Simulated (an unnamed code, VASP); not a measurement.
**Cross-check of InP between VASP and the unnamed code**

Aim: how closely do two programs agree when they are given the same cell, functional and k mesh?

Method: plane waves, with VASP 6.6.1 beside it; relaxation of cell and atoms at r2SCAN with rVV10 and relaxation of cell and atoms at HSE06, in the unnamed code.

## Step 1: Starting point

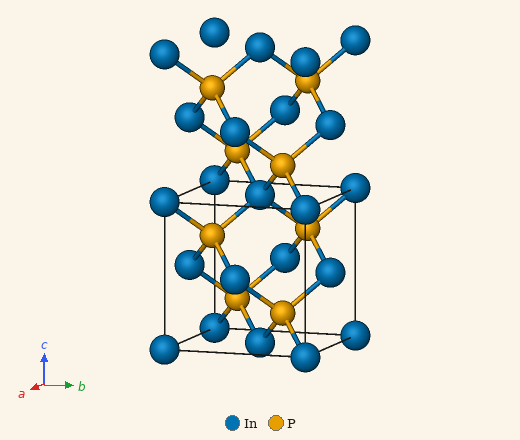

The cell as given, slightly off an axis (indium blue, phosphorus orange). 1×1×2 cells are drawn. This picture shows the conventional cell, with its axes. Bonds to atoms that aren't drawn are left out. Some periodic images of atoms are drawn too.

Coordinates:

```xyz
2
Lattice="0.0000 2.9343 2.9343 2.9343 0.0000 2.9343 2.9343 2.9343 0.0000" Properties=species:S:1:pos:R:3 pbc="T T T"
In    0.0000    0.0000    0.0000
P     4.4015    4.4015    4.4015
```

## Step 2: VASP: relaxation of cell and atoms, r2SCAN with rVV10

The relaxed volume is the usual yardstick between codes: its relative difference is about their pressure difference at one cell divided by the bulk modulus.

Lines of VASP's logs that name or quote its potential files are left out.

Contents of INCAR:

```
SYSTEM = InP
PREC = Accurate
ENCUT = 450
EDIFF = 1E-07
NELM = 100
ISMEAR = 0
SIGMA = 0.03
LREAL = .FALSE.
ALGO = Normal
METAGGA = R2SCAN
LUSE_VDW = .TRUE.
IVDW_NL = 2
BPARAM = 11.95
CPARAM = 0.0093
LASPH = .TRUE.
NBANDS = 15
LORBIT = 11
LWAVE = .FALSE.
LCHARG = .FALSE.
KPAR = 2
IBRION = 2
NSW = 50
ISIF = 3
EDIFFG = -0.002
```

Contents of POSCAR:

```
InP
1.0
    0.0000000000      2.9343500000      2.9343500000
    2.9343500000      0.0000000000      2.9343500000
    2.9343500000      2.9343500000      0.0000000000
In P
1 1
Direct
    0.0000000000      0.0000000000      0.0000000000
    0.7500000000      0.7500000000      0.7500000000
```

Contents of KPOINTS:

```
Automatic mesh
0
Gamma
6 6 6
0 0 0
```

Potentials, in the order of the species: In_d and P (PBE family, release 64).

The run is started by

```console
mpirun -np 2 vasp_std
```

Numbers of over 12 decimals in the logs are rounded to 6 here.

Output:

```text
[banner, memory and clock lines left out]
running    2 mpi-ranks, on    1 nodes
 distrk:  each k-point on    1 cores,    2 groups
 distr:  one band on    1 cores,    1 groups

 POSCAR found type information on POSCAR InP
 POSCAR found :  2 types and       2 ions
|                                                                             |
|               ----> ADVICE to this user running VASP <----                  |
|                                                                             |
|     You have switched on vdW-DFT.                                           |
|     This routine was written and supplied by Jiri Klimes. We recommend      |
|     that you carefully read and cite the following publications:            |
|       J. Klimes, D.R. Bowler, A. Michelides                                 |
|          J. Phys.: Cond Matt. 22 022201 (2010)                              |
|       J. Klimes, D.R. Bowler, A. Michelides                                 |
|          Phys. Rev. B. 83, 195131 (2011)                                    |
|     and references therein.                                                 |
|                                                                             |

|                                                                             |
|               ----> ADVICE to this user running VASP <----                  |
|                                                                             |
|     You enforced a specific xc type in the INCAR file but a different       |
|     [... a line on the potential file left out ...]
|     I HOPE YOU KNOW WHAT YOU ARE DOING!                                     |
|                                                                             |

 LDA part: xc-table for (None), standard interpolation
 POSCAR, INCAR and KPOINTS ok, starting setup
 FFT: planning ... GRIDC
 FFT: planning ... GRID_SOFT
 FFT: planning ... GRID
 WAVECAR not read
 entering main loop
       N       E                     dE             d eps       ncg     rms          rms(c)
Total rVV10 correction in eV:      0.4575812    20.0131699
Total rVV10 correction in eV:      0.4575812    20.0131699
DAV:   1     0.799361483151E+02    0.79936E+02   -0.78337E+03   480   0.120E+03
DAV:   2    -0.281221832631E+02   -0.10806E+03   -0.10321E+03   501   0.286E+02
DAV:   3    -0.352212133945E+02   -0.70990E+01   -0.70615E+01   634   0.779E+01
DAV:   4    -0.354012320081E+02   -0.18002E+00   -0.17996E+00   626   0.132E+01
DAV:   5    -0.354091771529E+02   -0.79451E-02   -0.79448E-02   720   0.234E+00    0.753E+00
Total rVV10 correction in eV:      0.4650624    20.0131706
Total rVV10 correction in eV:      0.4650624    20.0131706
DAV:   6    -0.318094937420E+02    0.35997E+01   -0.16966E+00   620   0.305E+01    0.395E+00
Total rVV10 correction in eV:      0.4746831    20.0131706
Total rVV10 correction in eV:      0.4746831    20.0131706
DAV:   7    -0.317911522103E+02    0.18342E-01   -0.27254E-01   557   0.410E+00    0.247E+00
Total rVV10 correction in eV:      0.4796832    20.0131706
Total rVV10 correction in eV:      0.4796832    20.0131706
DAV:   8    -0.317993278760E+02   -0.81757E-02   -0.17544E-02   662   0.125E+00    0.109E+00
Total rVV10 correction in eV:      0.4823406    20.0131706
Total rVV10 correction in eV:      0.4823406    20.0131706
DAV:   9    -0.318003969098E+02   -0.10690E-02   -0.23195E-03   575   0.403E-01    0.960E-02
Total rVV10 correction in eV:      0.4823994    20.0131706
Total rVV10 correction in eV:      0.4823994    20.0131706
DAV:  10    -0.318003980347E+02   -0.11249E-05   -0.38859E-04   683   0.215E-01    0.144E-01
Total rVV10 correction in eV:      0.4825625    20.0131706
Total rVV10 correction in eV:      0.4825625    20.0131706
DAV:  11    -0.318004200979E+02   -0.22063E-04   -0.33866E-05   663   0.423E-02    0.114E-01
Total rVV10 correction in eV:      0.4826872    20.0131706
Total rVV10 correction in eV:      0.4826872    20.0131706
DAV:  12    -0.318004146727E+02    0.54251E-05   -0.38969E-05   599   0.969E-02    0.860E-02
Total rVV10 correction in eV:      0.4826581    20.0131706
Total rVV10 correction in eV:      0.4826581    20.0131706
DAV:  13    -0.318004143454E+02    0.32738E-06   -0.25423E-06   634   0.165E-02    0.481E-02
Total rVV10 correction in eV:      0.4826613    20.0131706
Total rVV10 correction in eV:      0.4826613    20.0131706
DAV:  14    -0.318004143715E+02   -0.26193E-07   -0.12622E-07   504   0.494E-03
Total rVV10 correction in eV:      0.4826674    20.0131706
Total rVV10 correction in eV:      0.4826674    20.0131706
Total rVV10 correction in eV:      0.4826708    20.0131706
Total rVV10 correction in eV:      0.4826708    20.0131706
   1 F= -.31800414E+02 E0= -.31800414E+02  d E =-.318004E+02
[...]
2 F= -.31800832E+02 E0= -.31800832E+02  d E =-.417938E-03
[...]
3 F= -.31801272E+02 E0= -.31801272E+02  d E =-.858098E-03
 curvature:  -0.30 expect dE=-0.771E-06 dE for cont linesearch -0.771E-06
 ZBRENT: interpolating
 opt :   0.5876  next Energy=   -31.801273 (dE=-0.859E-03)
 bond charge predicted
       N       E                     dE             d eps       ncg     rms          rms(c)
Total rVV10 correction in eV:      0.4844920    20.0131702
Total rVV10 correction in eV:      0.4844920    20.0131702
DAV:   1    -0.318012846568E+02   -0.12194E-04   -0.27737E-04   613   0.341E-01    0.260E-02
Total rVV10 correction in eV:      0.4845265    20.0131702
Total rVV10 correction in eV:      0.4845265    20.0131702
DAV:   2    -0.318012752284E+02    0.94284E-05   -0.19207E-05   592   0.105E-01    0.834E-03
Total rVV10 correction in eV:      0.4845476    20.0131702
Total rVV10 correction in eV:      0.4845476    20.0131702
DAV:   3    -0.318012733811E+02    0.18473E-05   -0.41059E-06   641   0.471E-02    0.715E-03
Total rVV10 correction in eV:      0.4845473    20.0131702
Total rVV10 correction in eV:      0.4845473    20.0131702
DAV:   4    -0.318012734521E+02   -0.70975E-07   -0.26467E-07   459   0.474E-03
Total rVV10 correction in eV:      0.4845591    20.0131702
Total rVV10 correction in eV:      0.4845591    20.0131702
Total rVV10 correction in eV:      0.4845473    20.0131702
Total rVV10 correction in eV:      0.4845473    20.0131702
   4 F= -.31801273E+02 E0= -.31801273E+02  d E =-.859081E-03
 curvature:  -0.32 expect dE=-0.994E-07 dE for cont linesearch -0.994E-07
 trial: gam= 0.00000 g(F)=  0.881E-45 g(S)=  0.314E-06 ort =-0.313E-04 (trialstep = 0.918E+00)
 search vector abs. value=  0.314E-06
 reached required accuracy - stopping structural energy minimisation
```

Parts of OUTCAR (step 2):

```text
ion  position               nearest neighbor table
   1  0.000  0.000  0.000-   2 2.54   2 2.54   2 2.54   2 2.54
   2  0.750  0.750  0.750-   1 2.54   1 2.54   1 2.54   1 2.54

  LATTYP: Found a face centered cubic cell.
 ALAT       =     5.8687000000

 Subroutine GETGRP returns: Found 24 space group operations
 (whereof 24 operations were pure point group operations)

The static configuration has the point symmetry T_d .

 Found     16 irreducible k-points:

   k-points           NKPTS =     16   k-points in BZ     NKDIM =     16   number of bands    NBANDS=     15

   dimension x,y,z NGX =    30 NGY =   30 NGZ =   30
   dimension x,y,z NGXF=    60 NGYF=   60 NGZF=   60

   ENCUT  =  450.0 eV  33.07 Ry    5.75 a.u.   7.18  7.18  7.18*2*pi/ulx,y,z

   NELECT =      18.0000    total number of electrons

 k-points in reciprocal lattice and weights: Automatic mesh
   0.00000000  0.00000000  0.00000000       0.005
   0.16666667  0.00000000  0.00000000       0.037
   0.33333333  0.00000000  0.00000000       0.037
   0.50000000  0.00000000  0.00000000       0.019
   0.16666667  0.16666667  0.00000000       0.028
   0.33333333  0.16666667  0.00000000       0.111
   0.50000000  0.16666667  0.00000000       0.111
  -0.33333333  0.16666667  0.00000000       0.111
  -0.16666667  0.16666667  0.00000000       0.056
[...]
-0.33333333  0.33333333  0.16666667       0.111
  -0.33333333  0.50000000  0.16666667       0.056

 average (electrostatic) potential at core
       1-101.3464       2 -85.8834

 E-fermi :   5.0406

 k-point     1 :       0.0000    0.0000    0.0000
  band No.  band energies     occupation
    ...
      5      -9.5814      2.00000
      6      -7.0542      2.00000
      7       4.8664      2.00000
      8       4.8664      2.00000
      9       4.8664      2.00000
     10       5.9309      0.00000
     11       9.2876      0.00000
     12       9.2876      0.00000
     13       9.2876      0.00000
     14      13.8241      0.00000
    ...

 k-point     2 :       0.1667    0.0000    0.0000
  band No.  band energies     occupation
    ...
      5      -9.5809      2.00000
      6      -6.7293      2.00000
      7       2.6971      2.00000
      8       4.5578      2.00000
      9       4.5578      2.00000
     10       6.9881      0.00000
     11       9.6866      0.00000
     12       9.7384      0.00000
     13       9.7384      0.00000
     14      13.8887      0.00000
    ...

 k-point     3 :       0.3333    0.0000    0.0000
  band No.  band energies     occupation
    ...
      5      -9.5748      2.00000
      6      -5.8967      2.00000
      7       0.2325      2.00000
      8       4.0748      2.00000
      9       4.0748      2.00000
     10       6.8309      0.00000
     11      10.0701      0.00000
     12      10.0701      0.00000
     13      11.5112      0.00000
     14      14.1425      0.00000
    ...

  Total       -0.0020816     -0.0020816     -0.0020816     -0.0000000      0.0000000     -0.0000000
  in kB       -0.0654214     -0.0654214     -0.0654214     -0.0000000      0.0000000     -0.0000000
  external PRESSURE =      -0.0654214 kB  Pullay stress =       0.0000000 kB

  energy-cutoff  :      450.00
  volume of cell :       50.98
      direct lattice vectors                 reciprocal lattice vectors
    -0.000000000  2.942989351  2.942989351    -0.169895280  0.169895280  0.169895280
     2.942989351 -0.000000000  2.942989351     0.169895280 -0.169895280  0.169895280
     2.942989351  2.942989351 -0.000000000     0.169895280  0.169895280 -0.169895280

 POSITION                                       TOTAL-FORCE (eV/Angst)
 -----------------------------------------------------------------------------------
      5.88598      2.94299      2.94299         0.000000      0.000000      0.000000
      4.41448      4.41448      4.41448        -0.000000     -0.000000     -0.000000
 -----------------------------------------------------------------------------------
    total drift:                                0.000002      0.000002      0.000002

  FREE ENERGIE OF THE ION-ELECTRON SYSTEM (eV)
  ---------------------------------------------------
  free  energy   TOTEN  =       -31.8012734521 eV

  energy  without entropy=      -31.8012734521  energy(sigma->0) =      -31.80127345

 reached required accuracy - stopping structural energy minimisation

 total charge
# of ion       s       p       d       tot
------------------------------------------
    1        0.814   0.791   9.901  11.506
    2        1.016   1.509   0.000   2.525
--------------------------------------------------
tot          1.830   2.300   9.901  14.031

[... 3 further parts left out ...]
```

## Step 3: unnamed code: relaxation of cell and atoms, r2SCAN with rVV10

The unnamed code runs on its default PAW (the set named soft_2) files.

The same cell, functional, mesh and smearing now go to the unnamed code, which takes its cutoff from its data sets.

Contents of input.yaml:

```yaml
crystal:
  lattice:
    - [0.0, 2.93435, 2.93435]
    - [2.93435, 0.0, 2.93435]
    - [2.93435, 2.93435, 0.0]
  atoms:
    - { symbol: In, position: [0.0, 0.0, 0.0] }
    - { symbol: P, position: [0.75, 0.75, 0.75] }
hamiltonian:
  xc: r2scan
  pseudopotentials: { kind: paw }
  dispersion: rvv10
kpoints:
  mp_grid: { grid: [6, 6, 6] }
scf:
  occupations: { method: gaussian, width: 0.03 }
relax:
  f_tol: 0.01
  max_steps: 60
  cell: { stress_tol: 0.05 }
output:
  forces: true
  stress: true
```

The run is started by

```console
dft run input.yaml --threads 4 --pin off --max-ram 9216MiB --backend cpu --events-out ev --progress --plain --runs-dir out
```

Output:

```text
Engine: dft, x86_64-unknown-linux-gnu
Pseudopotentials: kind: paw
Pseudopotential: In, paw, valence charge 13, recommended cutoff 500 eV (meta_gga), In.paw
Pseudopotential: P, paw, valence charge 5, recommended cutoff 500 eV (meta_gga), P.paw
Functional definition: r2SCAN+rVV10
  parameter k0 = 0.174
  parameter k1 = 0.065
  parameter a1 = 4.9479
  exchange = r2scan_x(k0 = k0, k1 = k1, a1 = a1)
  correlation = r2scan_c + rvv10(11.95, 0.0093)
Crystal: 2 atoms, lattice volume = 50.532 Å³
Basis set: ecut = 500 eV, 1243 PW (Γ), exchange–correlation on 144×144×144 points (64 copies of the dense FFT grid, shifted against one another)
Bands: 13, of which v1, the nominal top of the filled ones, is band 9 counted from 1 (8 counted from 0)
Symmetry: 24 space group operations
Space group: F-43m (ITA 216), of the structure as read, at distance tolerance 3.7e-5 Å
k-points: 16 of 216 (time reversal used)
Non-local potential: In, projectors of the file, l = 0: 2, l = 1: 2, l = 2: 2, l = 3: 2
Non-local potential: P, projectors of the file, l = 0: 2, l = 1: 2, l = 2: 2
PAW form: soft (Blöchl's): semilocal exchange-correlation on the pseudo side does not see the compensation charge
rVV10 density: all electrons in the spheres
PAW frozen core: In, regenerated for the run's functional (the file was generated under x = pbe(κ = 0.804, μ = 0.219515), c = pbe(β = 0.066725))
PAW frozen core: P, regenerated for the run's functional (the file was generated under x = pbe(κ = 0.804, μ = 0.219515), c = pbe(β = 0.066725))
PAW one-centre angular grid: In, 590 points (default); XC on 289 of its mesh's 2783 points in the sphere
PAW one-centre angular grid: P, 302 points (default); XC on 160 Gauss nodes
Initial density: superposition of atomic densities (neutral atoms: chi_scale 0, normalization atom), corrected by the library's trained network
Initial wavefunctions: pseudopotential atomic-orbital guess
Functional: x = r2scan, c = r2scan + rvv10(b = 11.95, C = 0.0093); τ floored in thin density (d = 2e-4 eV/Å³)
SCF iter   1: F=—  HF=-6369.299072 eV  |F-HF|=—  |Δ(HF+E_count)|=         —  Δρ=6.87e-3  dr2=2.02e-2  dr2_τ=1.08e-2  ethr=1.77e-3  ⟨swp⟩=6.2  Hψ=1427  notcnv=0
preconditioner: auto → none  [insulator: Δε(μ)=1.044 eV  Ē_g=15.499 eV  σ=0.030 eV  W_gap=1.00  n_scr=14 (ndim 8)  ℏωp=22.2 eV  f_vac=0.020  D(μ)=0.00/eV (n_scr^D=0)  ε∞_Penn≈3.0]
SCF iter   2: F=—  HF=-6369.306135 eV  |F-HF|=—  |Δ(HF+E_count)|=   7.06e-3  Δρ=1.88e-3  dr2=2.18e-3  dr2_τ=1.20e-4  ethr=1.12e-4  ⟨swp⟩=3.0  Hψ=599  notcnv=0
SCF iter   3: F=—  HF=-6369.306033 eV  |F-HF|=—  |Δ(HF+E_count)|=   1.02e-4  Δρ=1.13e-3  dr2=3.95e-4  dr2_τ=1.05e-5  ethr=1.21e-5  ⟨swp⟩=3.0  Hψ=363  notcnv=0
SCF iter   4: F=—  HF=-6369.306113 eV  |F-HF|=—  |Δ(HF+E_count)|=   8.03e-5  Δρ=4.12e-4  dr2=5.51e-5  dr2_τ=1.02e-6  ethr=2.20e-6  ⟨swp⟩=1.2  Hψ=217  notcnv=0
SCF iter   5: F=—  HF=-6369.306129 eV  |F-HF|=—  |Δ(HF+E_count)|=   1.59e-5  Δρ=6.96e-5  dr2=1.86e-6  dr2_τ=4.57e-8  ethr=3.06e-7  ⟨swp⟩=2.1  Hψ=261  notcnv=0
SCF iter   6: F=-6369.306129 eV  HF=-6369.306129 eV  |F-HF|=1.29e-9  |Δ(HF+E_count)|=   3.25e-7  Δρ=1.30e-5  dr2=5.65e-8  dr2_τ=1.10e-9  ethr=5.56e-10  ⟨swp⟩=4.1  Hψ=880  notcnv=0
SCF 1 converged in 6 iterations: F = -6369.306129 eV  dr2 = 5.65e-8
  greatest PAW one-centre occupation: 0.981 electrons in one spin orbital (limit 2), on the In atom at site 0 (counted from 0), in its partial waves of l = 2
relax step   1: F+E_penalty+E_count = -6369.30612926 eV  Δ(F+E_penalty+E_count) = +0.000e0 eV  max|allowed force component| = 2.405e-16 eV/Å  Δτ_max = 0.0000 Å  P = +0.635 GPa  Ω = 50.532 Å³  (6 SCF iters, dr2 threshold 1.00e-7 eV, accepted)
[...]
relax step   2: F+E_penalty+E_count = -6369.30690654 eV  Δ(F+E_penalty+E_count) = -7.773e-4 eV  max|allowed force component| = 7.401e-17 eV/Å  Δτ_max = 0.0000 Å  P = -0.143 GPa  Ω = 51.080 Å³  energy of the carried Pulay correction = -5.126e-5 eV  (5 SCF iters, dr2 threshold 2.00e-7 eV, accepted)
[...]
relax step   3: F+E_penalty+E_count = -6369.30696191 eV  Δ(F+E_penalty+E_count) = -5.537e-5 eV  max|allowed force component| = 7.864e-17 eV/Å  Δτ_max = 0.0000 Å  P = -0.002 GPa  Ω = 50.978 Å³  energy of the carried Pulay correction = -4.180e-5 eV  (4 SCF iters, dr2 threshold 5.10e-8 eV, accepted)
[...]
relax step   4: F+E_penalty+E_count = -6369.30700473 eV  Δ(F+E_penalty+E_count) = -4.282e-5 eV  max|allowed force component| = 8.095e-17 eV/Å  Δτ_max = 0.0000 Å  P = -0.001 GPa  Ω = 50.978 Å³  stress off target by 1.25e-3 GPa  SCF on the basis re-selected at this cell (its energy is not comparable with the rows above)  (5 SCF iters)
basis re-selected at this cell: Δ(F+E_penalty+E_count) = -4.282e-5 eV, ΔP = +0.001 GPa vs the last step (what re-selecting the basis moved, of the pressure what is left beyond the Pulay correction that the steps carried, after the strain that the cell walked since its last selection, with what the two solves' SCF thresholds leave and, on support functions, any second-order correction that the steps lacked; it is no m [...]
SCF converged after 5 iterations
Free energy (F): -6369.307005 eV
Harris-Foulkes:  -6369.307005 eV  (|F-HF|=1.36e-11)
Internal energy: -6369.307005 eV  (E = F + TS)
E sigma→0 (E₀):  -6369.307005 eV
Fermi energy:    7.178106 eV
--- Per-component energies (eV) ---
  E_band       = -64.151289
  E_kinetic    = 312.862302
  E_local      = -1406.774506  (includes V_loc(G=0)·N_el)
  E_nonlocal   = 401.424800
  E_hartree    = 555.642804
  E_xc         = -256.428965
  E_vxc        = -170.732481  (∫ρ·V_xc dr)
  E_paw        = -4761.370536  (= ΣΔE_a)
  E_vpaw       = -322.424194  (= ΣTr[D̂ρ^β])
  E_aug_tail   = 0.000008  (compensation charges beyond the density's cutoff)
  E_vtau       = 10.207004  (kinetic-family band-sum trace: ∫τ·v_τ [+ j·A + Jᵃ·Aᵃ] dr)
  E_ewald      = -1215.537616
  E_core_change = 0.874704  (= ΣΔE_core)
  E_smearing   = -0.000000  (= −TS)
  E_closure    = -0.000000  (closes the sum)
  Σ components = -6369.307005   (vs F -6369.307005, Δ=0.00e0)
--- Forces (eV/Å), atoms counted from 1 ---
  atom   1  In    -0.00000000     0.00000000     0.00000000
  atom   2  P      0.00000000    -0.00000000    -0.00000000
  max |Σ_I F_I| component: 5.09e-17 eV/Å
--- Stress (GPa, compression-positive) ---
       -0.001252      -0.000000       0.000000
       -0.000000      -0.001252       0.000000
        0.000000       0.000000      -0.001252
  P = ⅓ Tr σ = -0.0013 GPa (-0.013 kbar)
--- Relaxed structure (3 steps of the walk, 3 accepted, 1 SCFs on fresh bases) ---
  F+E_penalty+E_count = -6369.30700473 eV   max|allowed force component| = 8.095e-17 eV/Å   (the final SCF, on the basis selected at the relaxed cell)
  cell:  # Å, volume = 50.9783 Å³
    - [0, 2.942966, 2.942966]
    - [2.942966, 0, 2.942966]
    - [2.942966, 2.942966, 0]
  atoms:
    - { symbol: In, position: [0, 0, 0] }
    - { symbol: P, position: [0.75, 0.75, 0.75] }
```

The job ended after 8.2 s (4 threads of Intel Xeon Platinum 8488C (Sapphire Rapids), shared host; peak memory 0.6 GiB; 26 s of CPU time).

## Step 4: Differences

Known differences besides the PAW data sets themselves: VASP keeps PBE cores, the unnamed code makes them for the functional; both relaxations stop at a tolerance, which leaves soft axes loose, and VASP keeps its plane-wave basis; the cutoff is 500 eV in the unnamed code and 450 eV in VASP; the unnamed code adds a Pulay correction to the stress that steers its cell, VASP none. Total energies have different zeros and are not compared.

Both answers:

| quantity | unnamed code | VASP | difference |
| --- | --- | --- | --- |
| volume (Å³) | 50.98 | 50.98 | +0.00 % |
| edge a after relaxation, in the typed setting (Å) | 4.162 | 4.162 | +0.00 % |

The walks stopped with 0.00 GPa left in the unnamed code and -0.01 GPa in VASP; each walk ends within a tolerance, so the volume difference is uncertain by about these residues over the bulk modulus, most in soft cells.

(Continued in part 2 of 2.)

[Lines on the potential files, build, host, timing and source positions are cut from VASP's logs without a mark.]

[Logs are printed without paths, hosts, clocks, repeated set-up lines and the standing remarks that a program may print on its own settings, such as how far it seeks lower states.]

[Hosts, paths, dates, database ids (printed as entryN), source tags and the programs' standing remarks are cut or masked in the printed files.]
